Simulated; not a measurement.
# HSBr (triplet): correlated methods under varied settings at distance Br1–H2 along a hydrogen transfer = 1.574 Å

Aim: run HSBr (triplet) at one geometry under a spread of methods and options, and see what each costs and gives.

Method: the settings change from run to run; program: unnamed code, Gaussian basis.

10 further runs of the same task are left out: 2 for a mislabelled method, 8 that didn't finish.

### Step 1. What is computed

The geometry derives from fragments relaxed apart (PBE0/def2-TZVP) and kept rigid, so it is no stationary point. A hydrogen atom is moved between rigid fragments. No spin-orbit coupling is included. The filled d shell of Br may be among the frozen orbitals whatever the setting's name suggests; the logs give the count.

3 atoms, charge 0, spin multiplicity 3.

Atoms are counted from 1 here; the program's logs count them from 0.

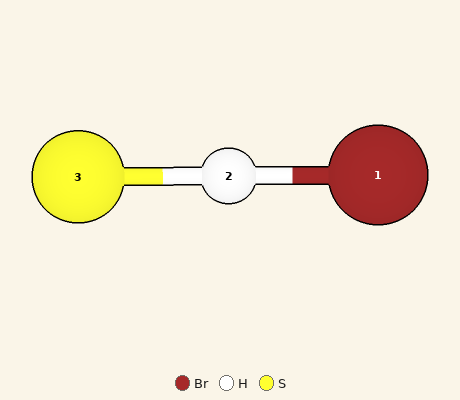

The structure; bromine red, hydrogen white, sulfur yellow; atoms are numbered from 1 in the order of the file.

### Step 2. CCSDT(Q)/B on UHF/STO-3G

The input, in.yaml:

```yaml
crystal:
  periodic: [false, false, false]
  atoms:
    - {symbol: Br, position_ang: [0.000000, 0.000000, -1.577333]}
    - {symbol: H, position_ang: [0.000000, 0.000000, -0.003333]}
    - {symbol: S, position_ang: [0.000000, 0.000000, 1.580667]}
basis:
  gaussian: {orbitals: STO-3G}
magnetization: {spin_polarized: true, initial_magnetization: 2}
correlation: {method: ccsdt_q_b, electrons: outside_noble_gas}
```

The run is started by

```
dft run in.yaml --threads 1 --pin off --events-out ev --progress --plain --max-ram 2393MiB
```

The program printed:

```text
Functional definition: HF
  name "HF"
  cite "Fock, Z. Phys. 61, 126 (1930) doi:10.1007/BF01340294"
  parent pbe
  exchange = exact_x
  correlation = 0
353 factors; integrals over basis functions are off by at most 6.7e-8 eV
mean field evaluation 1: about -79955.3059 eV, gradient 8.1e0 eV
mean field evaluation 2: about -79955.3246 eV, gradient 8.1e0 eV
mean field evaluation 4: about -79956.2851 eV, gradient 3.3e-1 eV
mean field evaluation 8: about -79956.2882 eV, gradient 3.2e-6 eV
mean field evaluation 16: about -79935.8496 eV, gradient 1.7e1 eV
mean field evaluation 32: about -79944.2610 eV, gradient 7.4e-5 eV
mean field evaluation 64: about -79950.4522 eV, gradient 4.1e0 eV
mean field evaluation 96: about -79946.8262 eV, gradient 6.4e0 eV
mean field evaluation 128: about -79934.8734 eV, gradient 1.1e-2 eV
mean field evaluation 160: about -79953.6424 eV, gradient 2.9e-1 eV
mean field evaluation 192: about -79953.6546 eV, gradient 6.6e-1 eV
mean field evaluation 224: about -79953.6664 eV, gradient 5.2e-1 eV
mean field evaluation 256: about -79953.3490 eV, gradient 3.7e0 eV
mean field evaluation 288: about -79956.2610 eV, gradient 8.0e-5 eV
mean field evaluation 320: about -79953.6359 eV, gradient 5.1e0 eV
mean field evaluation 352: about -79953.5923 eV, gradient 1.9e0 eV
mean field evaluation 384: about -79953.4600 eV, gradient 2.6e0 eV
mean field -79956.28817261 eV, -2938.3393940247 hartree, gradient 2.4e-6 eV, S^2 2.006539; 13 other end points of the search recorded, 0 dependent functions left out
determinant -79956.28817261 eV, -2938.3393940247 hartree, with singles and doubles -79956.78839335 eV, -2938.3577767980 hartree
determinant -79956.26096591 eV, -2938.3383941971 hartree, with singles and doubles -79956.91194668 eV, -2938.3623172992 hartree
determinant -79953.59345906 eV, -2938.2403651284 hartree, with singles and doubles -79954.25486879 eV, -2938.2646714877 hartree
determinant -79944.27727029 eV, -2937.8980015057 hartree, with singles and doubles -79944.30122989 eV, -2937.8988820047 hartree
determinant -79944.26101645 eV, -2937.8974041882 hartree, with singles and doubles -79944.40232392 eV, -2937.9025971420 hartree
determinant -79956.28817261 eV, -2938.3393940247 hartree, with singles and doubles -79956.78823058 eV, -2938.3577708163 hartree
determinant -79956.26096591 eV, -2938.3383941971 hartree, with singles and doubles -79956.91207402 eV, -2938.3623219786 hartree
19 core orbitals not correlated: weight in the atoms' cores, before any rotation towards them, 0.999 or more for the frozen orbitals, at most 0.000 for the correlated occupied ones
reference -79956.26096591 eV, -2938.3383941971 hartree; 8, 6 occupied and 1, 3 virtual orbitals, 353 factors
second order -0.40077312 eV of doubles, -0.00000000 eV of singles
cycle   1  -0.53276816 eV  change   -1.3e-1 eV  update   3.7e-2
cycle   2  -0.64245269 eV  change   -1.1e-1 eV  update   2.0e-2
cycle   3  -0.65279325 eV  change   -1.0e-2 eV  update   5.4e-3
cycle   4  -0.65384303 eV  change   -1.0e-3 eV  update   1.3e-3
cycle   5  -0.65420990 eV  change   -3.7e-4 eV  update   8.0e-4
cycle   6  -0.65413754 eV  change    7.2e-5 eV  update   2.8e-4
cycle   7  -0.65421432 eV  change   -7.7e-5 eV  update   6.9e-5
cycle   8  -0.65422566 eV  change   -1.1e-5 eV  update   2.6e-5
cycle   9  -0.65420940 eV  change    1.6e-5 eV  update   1.4e-5
cycle  10  -0.65421603 eV  change   -6.6e-6 eV  update   5.6e-6
cycle  11  -0.65421672 eV  change   -7.0e-7 eV  update   1.9e-6
cycle  12  -0.65421654 eV  change    1.9e-7 eV  update   8.1e-7
perturbative correction -0.00000519 eV, -0.0000001905 hartree
Total energy: -79956.91518764 eV, -2938.3624364019 hartree
```

Wall time 3.8 s (1 thread of Arm Neoverse V1, shared host).

From the report: ⟨S²⟩ of the determinant 2.033 (pure triplet: 2.00); correlation -0.6542 eV; T1 0.008; largest double amplitude 0.11.

### Step 3. CCSDT(Q)/B on ROHF/STO-3G

Edit in.yaml of step 2 so:

```diff
@@ -8,3 +8,3 @@
   gaussian: {orbitals: STO-3G}
-magnetization: {spin_polarized: true, initial_magnetization: 2}
-correlation: {method: ccsdt_q_b, electrons: outside_noble_gas}
+magnetization: {spin_polarized: false, initial_magnetization: 2}
+correlation: {method: ccsdt_q_b, electrons: all, diis_vectors: 1}
```

Launched as before.

The program printed:

```text
Functional definition: HF
  name "HF"
  cite "Fock, Z. Phys. 61, 126 (1930) doi:10.1007/BF01340294"
  parent pbe
  exchange = exact_x
  correlation = 0
353 factors; integrals over basis functions are off by at most 6.7e-8 eV
mean field evaluation 1: about -79955.2973 eV, gradient 1.1e1 eV
mean field evaluation 2: about -79955.3160 eV, gradient 1.1e1 eV
mean field evaluation 4: about -79955.6344 eV, gradient 9.3e0 eV
mean field evaluation 8: about -79956.2380 eV, gradient 6.2e-1 eV
mean field evaluation 16: about -79956.2420 eV, gradient 7.2e-7 eV
mean field evaluation 32: about -79956.0743 eV, gradient 4.9e-4 eV
mean field evaluation 64: about -79956.0743 eV, gradient 3.9e-5 eV
mean field evaluation 96: about -79953.6492 eV, gradient 7.8e-1 eV
mean field evaluation 128: about -79953.6506 eV, gradient 4.8e-1 eV
mean field evaluation 160: about -79953.5859 eV, gradient 2.1e0 eV
mean field evaluation 192: about -79953.6517 eV, gradient 5.3e-1 eV
mean field -79956.24196268 eV, -2938.3376958411 hartree, gradient 7.2e-7 eV, S^2 2.000000; 7 other end points of the search recorded, 0 dependent functions left out
mean field evaluation 224: about -79956.2896 eV, gradient 3.7e-4 eV
mean field evaluation 256: about -79953.9141 eV, gradient 4.0e0 eV
determinant -79956.24196268 eV, -2938.3376958411 hartree, with singles and doubles -79956.79722754 eV, -2938.3581014482 hartree
determinant -79956.07427020 eV, -2938.3315332562 hartree, with singles and doubles -79956.92030051 eV, -2938.3626242966 hartree
determinant -79956.24196268 eV, -2938.3376958411 hartree, with singles and doubles -79956.79704040 eV, -2938.3580945712 hartree
determinant -79956.07427020 eV, -2938.3315332562 hartree, with singles and doubles -79956.92023298 eV, -2938.3626218150 hartree
reference -79956.07427020 eV, -2938.3315332562 hartree; 27, 25 occupied and 1, 3 virtual orbitals, 353 factors
second order -0.48522200 eV of doubles, -0.07213314 eV of singles
cycle   1  -0.72861925 eV  change   -1.7e-1 eV  update   4.3e-2
cycle   2  -0.84191376 eV  change   -1.1e-1 eV  update   2.1e-2
cycle   3  -0.84857723 eV  change   -6.7e-3 eV  update   7.0e-3
cycle   4  -0.85095465 eV  change   -2.4e-3 eV  update   3.7e-3
cycle   5  -0.84988131 eV  change    1.1e-3 eV  update   9.7e-4
cycle   6  -0.84938072 eV  change    5.0e-4 eV  update   3.7e-4
cycle   7  -0.84916538 eV  change    2.2e-4 eV  update   1.8e-4
cycle   8  -0.84909853 eV  change    6.7e-5 eV  update   9.0e-5
cycle   9  -0.84906954 eV  change    2.9e-5 eV  update   5.5e-5
cycle  10  -0.84906277 eV  change    6.8e-6 eV  update   3.1e-5
cycle  11  -0.84906207 eV  change    6.9e-7 eV  update   1.9e-5
cycle  12  -0.84906474 eV  change   -2.7e-6 eV  update   1.1e-5
cycle  13  -0.84906593 eV  change   -1.2e-6 eV  update   7.0e-6
cycle  14  -0.84906736 eV  change   -1.4e-6 eV  update   4.1e-6
perturbative correction -0.00000597 eV, -0.0000002196 hartree
Total energy: -79956.92334353 eV, -2938.3627361256 hartree
```

Run time: 11 s. Hardware: 1 thread of Arm Neoverse V1, shared host; peak memory 0.77 GiB.

From the report: correlation -0.8491 eV; T1 0.010; largest double amplitude 0.11.

### Step 4. BCCD on ROHF/cc-pVDZ

Edit in.yaml of step 3 so:

```diff
@@ -7,4 +7,6 @@
 basis:
-  gaussian: {orbitals: STO-3G}
+  gaussian: {orbitals: cc-pVDZ}
 magnetization: {spin_polarized: false, initial_magnetization: 2}
-correlation: {method: ccsdt_q_b, electrons: all, diis_vectors: 1}
+correlation: {method: bccd, electrons: outside_noble_gas}
+accuracy: high
+scf: {lower_state_search: light}
```

Same command.

The program printed:

```text
Functional definition: HF
  name "HF"
  cite "Fock, Z. Phys. 61, 126 (1930) doi:10.1007/BF01340294"
  parent pbe
  exchange = exact_x
  correlation = 0
927 factors; integrals over basis functions are off by at most 4.6e-9 eV
mean field evaluation 1: about -80828.1612 eV, gradient 1.5e1 eV
mean field evaluation 2: about -80828.1653 eV, gradient 1.5e1 eV
mean field evaluation 4: about -80828.6737 eV, gradient 1.1e1 eV
mean field evaluation 8: about -80829.2929 eV, gradient 6.5e-1 eV
mean field evaluation 16: about -80829.2994 eV, gradient 1.1e-7 eV
mean field evaluation 32: about -80828.6170 eV, gradient 1.0e1 eV
mean field evaluation 64: about -80827.2178 eV, gradient 1.8e1 eV
mean field evaluation 96: about -80829.1983 eV, gradient 3.1e0 eV
mean field evaluation 128: about -80828.8488 eV, gradient 7.5e0 eV
mean field evaluation 160: about -80825.6705 eV, gradient 2.0e0 eV
mean field evaluation 192: about -80829.2654 eV, gradient 4.7e-3 eV
mean field evaluation 224: about -80827.8147 eV, gradient 1.9e0 eV
mean field evaluation 256: about -80829.2654 eV, gradient 4.1e-2 eV
mean field evaluation 288: about -80827.6355 eV, gradient 5.0e0 eV
mean field evaluation 320: about -80827.1955 eV, gradient 2.9e0 eV
mean field evaluation 352: about -80825.6871 eV, gradient 1.4e0 eV
mean field evaluation 384: about -80829.2653 eV, gradient 6.0e-2 eV
mean field evaluation 416: about -80823.0617 eV, gradient 3.5e-4 eV
mean field evaluation 448: about -80827.8373 eV, gradient 3.2e-2 eV
mean field evaluation 480: about -80825.6775 eV, gradient 2.6e-2 eV
mean field -80829.29935265 eV, -2970.4219631430 hartree, gradient 8.9e-9 eV, S^2 2.000000; 12 other end points of the search recorded, 0 dependent functions left out
mean field evaluation 512: about -80829.5543 eV, gradient 1.8e-1 eV
mean field evaluation 544: about -80827.9991 eV, gradient 9.0e-1 eV
determinant -80829.29935265 eV, -2970.4219631430 hartree, with singles and doubles -80836.32549373 eV, -2970.6801690652 hartree
determinant -80829.26545033 eV, -2970.4207172557 hartree, with singles and doubles -80836.51807331 eV, -2970.6872462344 hartree
determinant -80827.83732661 eV, -2970.3682346771 hartree, with singles and doubles -80834.76754772 eV, -2970.6229156053 hartree
determinant -80827.71718784 eV, -2970.3638196585 hartree, with singles and doubles -80834.75302734 eV, -2970.6223819914 hartree
determinant -80827.20810054 eV, -2970.3451110455 hartree, with singles and doubles -80834.85039010 eV, -2970.6259600068 hartree
determinant -80829.29935265 eV, -2970.4219631430 hartree, with singles and doubles -80836.32813815 eV, -2970.6802662458 hartree
determinant -80829.26545033 eV, -2970.4207172557 hartree, with singles and doubles -80836.51788453 eV, -2970.6872392967 hartree
19 core orbitals not correlated: weight in the atoms' cores, before any rotation towards them, 1.000 or more for the frozen orbitals, at most 0.000 for the correlated occupied ones
reference -80829.26545033 eV, -2970.4207172557 hartree; 8, 6 occupied and 23, 25 virtual orbitals, 927 factors
second order -6.27083444 eV of doubles, -0.13880106 eV of singles
cycle   1  -7.25783916 eV  change   -5.4e-3 eV  update   7.5e-3
cycle   2  -7.25526849 eV  change    2.6e-3 eV  update   3.2e-3
cycle   3  -7.25328852 eV  change    2.0e-3 eV  update   2.0e-3
cycle   4  -7.25295941 eV  change    3.3e-4 eV  update   7.8e-4
cycle   5  -7.25319022 eV  change   -2.3e-4 eV  update   3.6e-4
cycle   6  -7.25322211 eV  change   -3.2e-5 eV  update   1.4e-4
cycle   7  -7.25322527 eV  change   -3.2e-6 eV  update   6.5e-5
cycle   8  -7.25323754 eV  change   -1.2e-5 eV  update   1.6e-5
cycle   9  -7.25324094 eV  change   -3.4e-6 eV  update   6.9e-6
cycle  10  -7.25324238 eV  change   -1.4e-6 eV  update   3.4e-6
cycle  11  -7.25324257 eV  change   -1.8e-7 eV  update   1.7e-6
cycle  12  -7.25324237 eV  change    1.9e-7 eV  update   7.1e-7
cycle  13  -7.25324226 eV  change    1.2e-7 eV  update   2.4e-7
cycle  14  -7.25324231 eV  change   -4.7e-8 eV  update   7.0e-8
cycle  15  -7.25324231 eV  change   -9.0e-9 eV  update   3.1e-8
cycle  16  -7.25324235 eV  change   -3.5e-8 eV  update   2.1e-8
cycle  17  -7.25324214 eV  change    2.1e-7 eV  update   8.2e-8
cycle  18  -7.25324212 eV  change    2.1e-8 eV  update   3.1e-8
cycle  19  -7.25324211 eV  change    1.4e-8 eV  update   1.0e-8
cycle  20  -7.25324210 eV  change    2.1e-9 eV  update   4.3e-9
cycle  21  -7.25324210 eV  change   9.8e-10 eV  update   1.4e-9
cycle  22  -7.25324210 eV  change   3.2e-10 eV  update  4.7e-10
Total energy: -80836.51869243 eV, -2970.6872689865 hartree
```

It took 15 s on 1 thread of Arm Neoverse V1, shared host.

From the report: correlation -7.2532 eV; largest double amplitude 0.08.

(Continued in part 2 of 2.)
